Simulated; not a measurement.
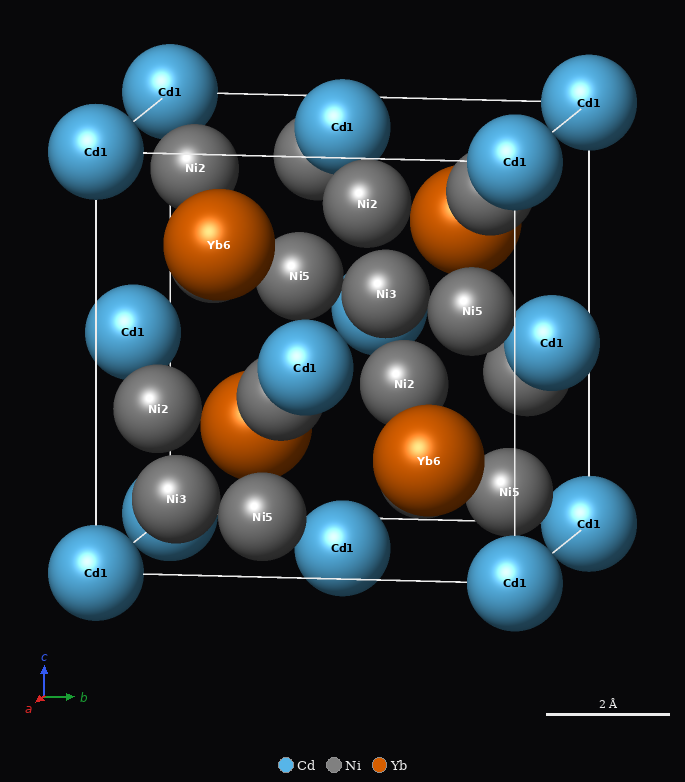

*The input geometry (spheres-only view of the cell 4 times as large as that of the calculation, set on its symmetry axes, seen slightly off an axis; atoms are numbered from 1 in the order of the input). An atom can appear more than once, as a periodic image.*

## Single-point calculation, with input and output: YbCdNi₄ (part 1 of 2)

The run: single-point calculation of YbCdNi₄ (6 atoms in the cell). Method and program: DFT PBEsol, scalar-relativistic, plane waves, PAW, spin-polarised.

The structure derives from a Materials Project entry. Figures and captions count atoms from 1; the log counts them from 0 in places.

## What the program printed
```
Yb: projections on atomic orbitals take those of the free atom [Kr 4d10] 4f14 5s2 5p6 5d0 6s2, of charge +0.00 (hamiltonian.pseudopotentials.projection_atoms); the dataset's partial waves leave at most 1.5e-4 of an orbital's norm unspanned inside its sphere
Engine: dft, x86_64-unknown-linux-gnu
Pseudopotentials: kind: paw
Pseudopotential: Cd, paw, valence charge 20, recommended cutoff 420 eV (normal), Cd.paw
Pseudopotential: Ni, paw, valence charge 18, recommended cutoff 420 eV (normal), Ni.paw
Pseudopotential: Yb, paw, valence charge 24, recommended cutoff 420 eV (normal), Yb.paw
Functional definition: PBEsol
  exchange = pbesol_x
  correlation = pbesol_c
Crystal: 6 atoms, lattice volume = 83.152 Å³
Basis set: ecut = 420 eV, 1639 PW (Γ), exchange–correlation on 72×72×72 points (8 copies of the dense FFT grid, shifted against one another)
Bands: 72, of which v1, the nominal top of the filled ones, is band 58 counted from 1 (57 counted from 0)
Symmetry: 24 space group operations
Space group: F-43m (ITA 216), of the structure as read, at distance tolerance 4.4e-5 Å
Magnetic group: BNS 216.74 (UNI 1576), of the structure as read, at distance tolerance 4.4e-5 Å
k-points: 8 of 64 (time reversal used)
Non-local potential: Cd, projectors of the file, l = 0: 3, l = 1: 2, l = 2: 2, l = 3: 1
Non-local potential: Ni, projectors of the file, l = 0: 3, l = 1: 2, l = 2: 3, l = 3: 1
Non-local potential: Yb, projectors of the file, l = 0: 3, l = 1: 2, l = 2: 2, l = 3: 3
PAW form: soft (Blöchl's): semilocal exchange-correlation on the pseudo side does not see the compensation charge
PAW frozen core: Cd, regenerated for the run's functional, and the local potential with it (the file was generated under x = pbe(κ = 0.804, μ = 0.2195149727645171), c = pbe(β = 0.06672455060314922))
PAW frozen core: Ni, regenerated for the run's functional, and the local potential with it (the file was generated under x = pbe(κ = 0.804, μ = 0.2195149727645171), c = pbe(β = 0.06672455060314922))
PAW frozen core: Yb, regenerated for the run's functional, and the local potential with it (the file was generated under x = pbe(κ = 0.804, μ = 0.2195149727645171), c = pbe(β = 0.06672455060314922))
PAW one-centre angular grid: Cd, 590 points (default); XC on 64 Gauss nodes
PAW one-centre angular grid: Ni, 590 points (default); XC on 64 Gauss nodes
PAW one-centre angular grid: Yb, 590 points (default); XC on 64 Gauss nodes
Initial density: superposition of atomic densities (chi_scale 0.1, normalization cell)
Starting moments: Σ|m| = 3.2 μB on 4 of 6 sites
Initial wavefunctions: pseudopotential atomic-orbital guess
Functional: x = pbesol(κ = 0.804, μ = 0.12345679012345678), c = pbesol(β = 0.046)
SCF iter   1: F=—  HF=-45093.673344 eV  |F-HF|=—  |Δ(HF+E_count)|=         —  Δρ=3.76e-1 (↑2.87e-1 ↓3.76e-1)  dr2=3.79e2  dr2_m=4.20e0  M=0.448 μB ∫|m|=0.772 μB  β_m=0.30  ethr=3.10e-3  ⟨swp⟩=5.2  Hψ=4632  notcnv=0  defer=13
preconditioner: auto → Kerker (q_TF=auto, 2.884 Å⁻¹)  [metal: Δε(μ)=0.005 eV  Ē_g=10.305 eV  σ=0.100 eV  W_gap=0.03  n_scr=26 (ndim 8)  ℏωp=35.0 eV  f_vac=0.000  D(μ)=66.34/eV (n_scr^D=2420)]
spin=Collinear: Kerker preconditioning applied to the charge; magnetization (m = ρ↑ − ρ↓) channel mixes plain (no charge-response kernel on spin).
SCF iter   2: F=—  HF=-45143.228678 eV  |F-HF|=—  |Δ(HF+E_count)|=    4.96e1  Δρ=2.03e-1 (↑2.03e-1 ↓2.01e-1)  dr2=1.07e2  dr2_m=1.25e-1  M=1.526 μB ∫|m|=1.944 μB  β_m=0.30  ethr=3.10e-3  ⟨swp⟩=4.1  Hψ=3764  notcnv=0  defer=90
SCF iter   3: F=—  HF=-45094.618756 eV  |F-HF|=—  |Δ(HF+E_count)|=    4.86e1  Δρ=1.00e-1 (↑9.11e-2 ↓1.00e-1)  dr2=2.35e1  dr2_m=1.21e-1  M=1.422 μB ∫|m|=1.620 μB  β_m=0.30  ethr=3.10e-3  ⟨swp⟩=4.0  Hψ=3707  notcnv=0  defer=100
SCF iter   4: F=—  HF=-45086.810799 eV  |F-HF|=—  |Δ(HF+E_count)|=    7.81e0  Δρ=7.69e-2 (↑7.37e-2 ↓7.69e-2)  dr2=1.52e1  dr2_m=8.91e-2  M=1.331 μB ∫|m|=1.558 μB  β_m=0.30  ethr=3.10e-3  ⟨swp⟩=3.5  Hψ=2647  notcnv=0  defer=116
SCF iter   5: F=—  HF=-45122.458153 eV  |F-HF|=—  |Δ(HF+E_count)|=    3.56e1  Δρ=7.11e-1 (↑6.89e-1 ↓7.11e-1)  dr2=1.54e3  dr2_m=1.49e0  M=0.296 μB ∫|m|=0.360 μB  β_m=0.30  ethr=3.10e-3  ⟨swp⟩=5.4  Hψ=2501  notcnv=0  defer=98
SCF iter   6: F=—  HF=-45084.594923 eV  |F-HF|=—  |Δ(HF+E_count)|=    3.79e1  Δρ=7.88e-2 (↑7.39e-2 ↓7.88e-2)  dr2=1.71e1  dr2_m=8.67e-3  M=1.158 μB ∫|m|=1.346 μB  β_m=1.00  ethr=3.10e-3  ⟨swp⟩=4.1  Hψ=3173  notcnv=0  defer=54
SCF iter   7: F=—  HF=-45085.914049 eV  |F-HF|=—  |Δ(HF+E_count)|=    1.32e0  Δρ=7.49e-2 (↑7.39e-2 ↓7.49e-2)  dr2=1.75e1  dr2_m=1.20e-3  M=1.168 μB ∫|m|=1.407 μB  β_m=1.00  ethr=3.10e-3  ⟨swp⟩=2.0  Hψ=1443  notcnv=0  defer=100
SCF iter   8: F=—  HF=-45087.249563 eV  |F-HF|=—  |Δ(HF+E_count)|=    1.34e0  Δρ=7.16e-2 (↑7.15e-2 ↓7.16e-2)  dr2=1.67e1  dr2_m=2.47e-4  M=1.173 μB ∫|m|=1.426 μB  β_m=1.00  ethr=3.10e-3  ⟨swp⟩=2.0  Hψ=1944  notcnv=0  defer=100
SCF iter   9: F=—  HF=-45085.530240 eV  |F-HF|=—  |Δ(HF+E_count)|=    1.72e0  Δρ=6.59e-2 (↑6.58e-2 ↓6.59e-2)  dr2=1.40e1  dr2_m=1.92e-5  M=1.177 μB ∫|m|=1.427 μB  β_m=0.30  ethr=3.10e-3  ⟨swp⟩=2.1  Hψ=1919  notcnv=0  defer=100
Mixer restart at iter 9: flushing history
spin-set hold released at iteration 9 (site moments contracting): the magnetisation degrees of freedom join the quasi-Newton model from the next iteration; the mixer history was flushed
SCF iter  10: F=—  HF=-45083.387681 eV  |F-HF|=—  |Δ(HF+E_count)|=    2.14e0  Δρ=1.03e-1 (↑5.08e-2 ↓1.03e-1)  dr2=1.79e1  dr2_m=5.67e-1  M=0.672 μB ∫|m|=1.023 μB  β_m=0.16  ethr=3.10e-3  ⟨swp⟩=4.1  Hψ=2398  notcnv=0  defer=100
SCF iter  11: F=—  HF=-45083.165736 eV  |F-HF|=—  |Δ(HF+E_count)|=   2.22e-1  Δρ=4.36e-2 (↑4.19e-2 ↓4.36e-2)  dr2=6.56e0  dr2_m=6.14e-4  M=1.162 μB ∫|m|=1.367 μB  β_m=0.14  ethr=3.10e-3  ⟨swp⟩=2.9  Hψ=1941  notcnv=0  defer=92
SCF iter  12: F=—  HF=-45082.735448 eV  |F-HF|=—  |Δ(HF+E_count)|=   4.30e-1  Δρ=3.38e-2 (↑3.29e-2 ↓3.38e-2)  dr2=4.23e0  dr2_m=2.60e-4  M=1.160 μB ∫|m|=1.347 μB  β_m=0.19  ethr=3.10e-3  ⟨swp⟩=2.0  Hψ=1478  notcnv=0  defer=96
SCF iter  13: F=—  HF=-45082.379807 eV  |F-HF|=—  |Δ(HF+E_count)|=   3.56e-1  Δρ=2.73e-2 (↑2.70e-2 ↓2.73e-2)  dr2=2.81e0  dr2_m=1.13e-4  M=1.162 μB ∫|m|=1.328 μB  β_m=0.26  ethr=3.10e-3  ⟨swp⟩=2.1  Hψ=1474  notcnv=0  defer=96
SCF iter  14: F=—  HF=-45083.686245 eV  |F-HF|=—  |Δ(HF+E_count)|=    1.31e0  Δρ=1.89e-1 (↑1.40e-1 ↓1.89e-1)  dr2=8.83e1  dr2_m=7.46e-1  M=0.538 μB ∫|m|=0.742 μB  β_m=0.17  ethr=2.43e-3  ⟨swp⟩=3.1  Hψ=1889  notcnv=0  defer=96  recentre
SCF iter  15: F=—  HF=-45083.574978 eV  |F-HF|=—  |Δ(HF+E_count)|=   1.11e-1  Δρ=4.91e-2 (↑4.58e-2 ↓4.91e-2)  dr2=7.63e0  dr2_m=2.70e-3  M=1.156 μB ∫|m|=1.356 μB  β_m=0.15  ethr=2.43e-3  ⟨swp⟩=3.4  Hψ=2526  notcnv=0  defer=92
SCF iter  16: F=—  HF=-45082.678009 eV  |F-HF|=—  |Δ(HF+E_count)|=   8.97e-1  Δρ=4.29e-2 (↑3.36e-2 ↓4.29e-2)  dr2=5.02e0  dr2_m=1.91e-2  M=1.116 μB ∫|m|=1.275 μB  β_m=0.18  ethr=2.43e-3  ⟨swp⟩=2.3  Hψ=1631  notcnv=0  defer=100
SCF iter  17: F=—  HF=-45082.068611 eV  |F-HF|=—  |Δ(HF+E_count)|=   6.09e-1  Δρ=1.70e-2 (↑1.56e-2 ↓1.70e-2)  dr2=9.39e-1  dr2_m=2.85e-3  M=1.058 μB ∫|m|=1.185 μB  β_m=0.47  ethr=2.43e-3  ⟨swp⟩=2.3  Hψ=1564  notcnv=0  defer=100
SCF iter  18: F=—  HF=-45082.483601 eV  |F-HF|=—  |Δ(HF+E_count)|=   4.15e-1  Δρ=1.48e-1 (↑2.62e-2 ↓1.48e-1)  dr2=2.51e1  dr2_m=3.04e0  M=1.540 μB ∫|m|=1.777 μB  β_m=0.26  ethr=8.10e-4  ⟨swp⟩=2.8  Hψ=1940  notcnv=0  defer=96  recentre
SCF iter  19: F=—  HF=-45082.155794 eV  |F-HF|=—  |Δ(HF+E_count)|=   3.28e-1  Δρ=8.68e-2 (↑1.11e-2 ↓8.68e-2)  dr2=7.81e0  dr2_m=1.16e0  M=1.245 μB ∫|m|=1.444 μB  β_m=0.15  ethr=8.10e-4  ⟨swp⟩=1.8  Hψ=1280  notcnv=0  defer=96
SCF iter  20: F=—  HF=-45082.168393 eV  |F-HF|=—  |Δ(HF+E_count)|=   1.26e-2  Δρ=2.72e-2 (↑1.97e-2 ↓2.72e-2)  dr2=1.97e0  dr2_m=1.27e-2  M=1.092 μB ∫|m|=1.220 μB  β_m=0.12  ethr=8.10e-4  ⟨swp⟩=2.4  Hψ=1449  notcnv=0  defer=92
SCF iter  21: F=—  HF=-45082.273449 eV  |F-HF|=—  |Δ(HF+E_count)|=   1.05e-1  Δρ=3.37e-2 (↑2.44e-2 ↓3.37e-2)  dr2=2.87e0  dr2_m=2.00e-2  M=1.088 μB ∫|m|=1.214 μB  β_m=0.04  ethr=8.10e-4  ⟨swp⟩=1.9  Hψ=1310  notcnv=0  defer=92
SCF iter  22: F=—  HF=-45082.189551 eV  |F-HF|=—  |Δ(HF+E_count)|=   8.39e-2  Δρ=2.91e-2 (↑2.04e-2 ↓2.91e-2)  dr2=2.06e0  dr2_m=1.78e-2  M=1.077 μB ∫|m|=1.197 μB  β_m=0.05  ethr=8.10e-4  ⟨swp⟩=2.0  Hψ=1235  notcnv=0  defer=92
SCF iter  23: F=—  HF=-45082.315261 eV  |F-HF|=—  |Δ(HF+E_count)|=   1.26e-1  Δρ=1.21e-1 (↑2.45e-2 ↓1.21e-1)  dr2=1.75e1  dr2_m=1.95e0  M=1.404 μB ∫|m|=1.624 μB  β_m=0.03  ethr=8.10e-4  ⟨swp⟩=2.9  Hψ=1639  notcnv=0  defer=92  recentre
SCF iter  24: F=—  HF=-45082.244832 eV  |F-HF|=—  |Δ(HF+E_count)|=   7.04e-2  Δρ=1.07e-1 (↑2.18e-2 ↓1.07e-1)  dr2=1.37e1  dr2_m=1.46e0  M=1.296 μB ∫|m|=1.510 μB  β_m=0.03  ethr=8.10e-4  ⟨swp⟩=1.8  Hψ=1482  notcnv=0  defer=92
SCF iter  25: F=—  HF=-45082.096518 eV  |F-HF|=—  |Δ(HF+E_count)|=   1.48e-1  Δρ=1.86e-2 (↑1.84e-2 ↓1.86e-2)  dr2=1.23e0  dr2_m=3.35e-3  M=1.078 μB ∫|m|=1.202 μB  β_m=0.00  ethr=8.10e-4  ⟨swp⟩=2.1  Hψ=1338  notcnv=0  defer=92
SCF iter  26: F=—  HF=-45082.142041 eV  |F-HF|=—  |Δ(HF+E_count)|=   4.55e-2  Δρ=2.48e-2 (↑1.89e-2 ↓2.48e-2)  dr2=1.71e0  dr2_m=8.62e-3  M=1.090 μB ∫|m|=1.218 μB  β_m=0.00  ethr=8.10e-4  ⟨swp⟩=1.4  Hψ=1336  notcnv=0  defer=92
SCF iter  27: F=—  HF=-45082.204716 eV  |F-HF|=—  |Δ(HF+E_count)|=   6.27e-2  Δρ=3.10e-2 (↑1.89e-2 ↓3.10e-2)  dr2=2.19e0  dr2_m=2.89e-2  M=1.089 μB ∫|m|=1.219 μB  β_m=0.01  ethr=8.10e-4  ⟨swp⟩=1.6  Hψ=1135  notcnv=0  defer=92
SCF iter  28: F=—  HF=-45082.450414 eV  |F-HF|=—  |Δ(HF+E_count)|=   2.46e-1  Δρ=4.93e-2 (↑1.52e-2 ↓4.93e-2)  dr2=3.61e0  dr2_m=2.26e-1  M=1.069 μB ∫|m|=1.218 μB  β_m=0.02  ethr=8.10e-4  ⟨swp⟩=2.0  Hψ=1335  notcnv=0  defer=92
SCF iter  29: F=—  HF=-45082.130407 eV  |F-HF|=—  |Δ(HF+E_count)|=   3.20e-1  Δρ=3.03e-2 (↑8.47e-3 ↓3.03e-2)  dr2=1.40e0  dr2_m=9.23e-2  M=1.078 μB ∫|m|=1.218 μB  β_m=0.01  ethr=8.10e-4  ⟨swp⟩=2.2  Hψ=1522  notcnv=0  defer=92
SCF iter  30: F=—  HF=-45082.338537 eV  |F-HF|=—  |Δ(HF+E_count)|=   2.08e-1  Δρ=1.33e-1 (↑2.06e-2 ↓1.33e-1)  dr2=1.79e1  dr2_m=2.80e0  M=1.706 μB ∫|m|=1.950 μB  β_m=0.01  ethr=8.10e-4  ⟨swp⟩=2.8  Hψ=1483  notcnv=0  defer=92  recentre
SCF iter  31: F=—  HF=-45082.329402 eV  |F-HF|=—  |Δ(HF+E_count)|=   9.14e-3  Δρ=1.31e-1 (↑2.02e-2 ↓1.31e-1)  dr2=1.76e1  dr2_m=2.72e0  M=1.672 μB ∫|m|=1.910 μB  β_m=0.00  ethr=8.10e-4  ⟨swp⟩=1.2  Hψ=1465  notcnv=0  defer=92
SCF iter  32: F=—  HF=-45082.091879 eV  |F-HF|=—  |Δ(HF+E_count)|=   2.38e-1  Δρ=2.11e-2 (↑1.45e-2 ↓2.11e-2)  dr2=1.13e0  dr2_m=9.20e-3  M=1.065 μB ∫|m|=1.191 μB  β_m=0.00  ethr=8.10e-4  ⟨swp⟩=2.7  Hψ=1559  notcnv=0  defer=92
SCF iter  33: F=—  HF=-45082.229237 eV  |F-HF|=—  |Δ(HF+E_count)|=   1.37e-1  Δρ=1.12e-1 (↑1.56e-2 ↓1.12e-1)  dr2=1.22e1  dr2_m=2.09e0  M=1.597 μB ∫|m|=1.819 μB  β_m=0.00  ethr=8.10e-4  ⟨swp⟩=2.5  Hψ=1607  notcnv=0  defer=96  recentre
SCF iter  34: F=—  HF=-45082.232645 eV  |F-HF|=—  |Δ(HF+E_count)|=   3.41e-3  Δρ=1.13e-1 (↑1.58e-2 ↓1.13e-1)  dr2=1.24e1  dr2_m=2.12e0  M=1.599 μB ∫|m|=1.821 μB  β_m=0.00  ethr=8.10e-4  ⟨swp⟩=1.2  Hψ=1065  notcnv=0  defer=96
SCF iter  35: F=—  HF=-45082.104939 eV  |F-HF|=—  |Δ(HF+E_count)|=   1.28e-1  Δρ=2.41e-2 (↑7.89e-3 ↓2.41e-2)  dr2=9.74e-1  dr2_m=5.06e-2  M=1.094 μB ∫|m|=1.229 μB  β_m=0.00  ethr=8.10e-4  ⟨swp⟩=2.2  Hψ=1439  notcnv=0  defer=96
SCF iter  36: F=—  HF=-45082.058013 eV  |F-HF|=—  |Δ(HF+E_count)|=   4.69e-2  Δρ=2.06e-2 (↑2.04e-3 ↓2.06e-2)  dr2=3.09e-1  dr2_m=7.54e-2  M=1.187 μB ∫|m|=1.351 μB  β_m=0.00  ethr=8.10e-4  ⟨swp⟩=1.8  Hψ=1408  notcnv=0  defer=96
SCF iter  37: F=—  HF=-45082.054428 eV  |F-HF|=—  |Δ(HF+E_count)|=   3.58e-3  Δρ=3.65e-3 (↑1.80e-3 ↓3.65e-3)  dr2=1.54e-2  dr2_m=2.43e-3  M=1.144 μB ∫|m|=1.302 μB  β_m=0.00  ethr=2.67e-4  ⟨swp⟩=1.2  Hψ=1082  notcnv=0  defer=96
SCF iter  38: F=—  HF=-45082.059455 eV  |F-HF|=—  |Δ(HF+E_count)|=   5.03e-3  Δρ=6.73e-3 (↑2.26e-3 ↓6.73e-3)  dr2=9.27e-2  dr2_m=6.82e-3  M=1.122 μB ∫|m|=1.278 μB  β_m=0.00  ethr=1.33e-5  ⟨swp⟩=1.7  Hψ=1416  notcnv=0  defer=96
SCF iter  39: F=—  HF=-45082.062521 eV  |F-HF|=—  |Δ(HF+E_count)|=   3.07e-3  Δρ=1.19e-2 (↑2.46e-3 ↓1.19e-2)  dr2=2.18e-1  dr2_m=2.10e-2  M=1.109 μB ∫|m|=1.260 μB  β_m=0.00  ethr=1.33e-5  ⟨swp⟩=2.0  Hψ=1230  notcnv=0  defer=96  recentre
SCF iter  40: F=—  HF=-45082.059036 eV  |F-HF|=—  |Δ(HF+E_count)|=   3.48e-3  Δρ=3.80e-3 (↑1.76e-3 ↓3.80e-3)  dr2=3.62e-2  dr2_m=1.45e-3  M=1.126 μB ∫|m|=1.279 μB  β_m=0.00  ethr=1.33e-5  ⟨swp⟩=1.2  Hψ=1086  notcnv=0  defer=96
SCF iter  41: F=—  HF=-45082.059958 eV  |F-HF|=—  |Δ(HF+E_count)|=   9.22e-4  Δρ=1.09e-2 (↑1.99e-3 ↓1.09e-2)  dr2=9.10e-2  dr2_m=2.03e-2  M=1.159 μB ∫|m|=1.315 μB  β_m=0.01  ethr=1.33e-5  ⟨swp⟩=1.8  Hψ=1300  notcnv=0  defer=96  recentre
SCF iter  42: F=—  HF=-45082.060256 eV  |F-HF|=—  |Δ(HF+E_count)|=   2.98e-4  Δρ=1.52e-2 (↑2.25e-3 ↓1.52e-2)  dr2=1.67e-1  dr2_m=4.39e-2  M=1.167 μB ∫|m|=1.323 μB  β_m=0.00  ethr=1.33e-5  ⟨swp⟩=1.1  Hψ=1142  notcnv=0  defer=96
SCF iter  43: F=—  HF=-45082.065227 eV  |F-HF|=—  |Δ(HF+E_count)|=   4.97e-3  Δρ=2.38e-2 (↑3.07e-3 ↓2.38e-2)  dr2=4.84e-1  dr2_m=9.83e-2  M=1.193 μB ∫|m|=1.355 μB  β_m=0.01  ethr=1.33e-5  ⟨swp⟩=1.1  Hψ=1060  notcnv=0  defer=96  recentre
SCF iter  44: F=—  HF=-45082.060739 eV  |F-HF|=—  |Δ(HF+E_count)|=   4.49e-3  Δρ=1.83e-2 (↑1.91e-3 ↓1.83e-2)  dr2=2.68e-1  dr2_m=6.17e-2  M=1.178 μB ∫|m|=1.334 μB  β_m=0.00  ethr=1.33e-5  ⟨swp⟩=1.1  Hψ=1059  notcnv=0  defer=96
SCF iter  45: F=—  HF=-45082.063447 eV  |F-HF|=—  |Δ(HF+E_count)|=   2.71e-3  Δρ=2.31e-2 (↑1.08e-3 ↓2.31e-2)  dr2=4.61e-1  dr2_m=9.87e-2  M=1.192 μB ∫|m|=1.347 μB  β_m=0.00  ethr=1.33e-5  ⟨swp⟩=2.1  Hψ=1515  notcnv=0  defer=96
SCF iter  46: F=—  HF=-45082.056108 eV  |F-HF|=—  |Δ(HF+E_count)|=   7.34e-3  Δρ=2.46e-3 (↑1.80e-3 ↓2.46e-3)  dr2=1.11e-2  dr2_m=7.20e-4  M=1.128 μB ∫|m|=1.270 μB  β_m=0.02  ethr=1.33e-5  ⟨swp⟩=1.8  Hψ=1272  notcnv=0  defer=96
SCF iter  47: F=—  HF=-45082.054701 eV  |F-HF|=—  |Δ(HF+E_count)|=   1.41e-3  Δρ=1.24e-3 (↑1.24e-3 ↓8.57e-4)  dr2=1.73e-3  dr2_m=1.68e-4  M=1.132 μB ∫|m|=1.272 μB  β_m=0.51  ethr=9.53e-6  ⟨swp⟩=1.4  Hψ=1340  notcnv=0  defer=96
SCF iter  48: F=—  HF=-45082.056102 eV  |F-HF|=—  |Δ(HF+E_count)|=   1.40e-3  Δρ=4.86e-3 (↑8.06e-4 ↓4.86e-3)  dr2=2.47e-2  dr2_m=3.51e-3  M=1.113 μB ∫|m|=1.245 μB  β_m=0.31  ethr=1.49e-6  ⟨swp⟩=2.0  Hψ=1821  notcnv=0  defer=96  recentre
SCF iter  49: F=—  HF=-45082.055785 eV  |F-HF|=—  |Δ(HF+E_count)|=   3.17e-4  Δρ=3.35e-3 (↑7.51e-4 ↓3.35e-3)  dr2=1.34e-2  dr2_m=1.52e-3  M=1.117 μB ∫|m|=1.247 μB  β_m=0.34  ethr=1.49e-6  ⟨swp⟩=2.0  Hψ=1645  notcnv=0  defer=96
SCF iter  50: F=—  HF=-45082.055680 eV  |F-HF|=—  |Δ(HF+E_count)|=   1.05e-4  Δρ=1.83e-3 (↑2.73e-4 ↓1.83e-3)  dr2=3.76e-3  dr2_m=5.03e-4  M=1.118 μB ∫|m|=1.243 μB  β_m=0.29  ethr=1.49e-6  ⟨swp⟩=2.0  Hψ=1665  notcnv=0  defer=96
```

Run time: the PBEsol single point behind this (6 atoms in its input) took 12 s of wall time on 8 threads of Intel Xeon Platinum 8259CL (Skylake/Cascade Lake), with a peak memory of 0.67 GiB. Command: `dft run input.yaml --threads 8 --pin off --max-ram 14336MiB --backend cpu --events-out ev --progress --plain --runs-dir out`. The host was shared, and the program was a development build.
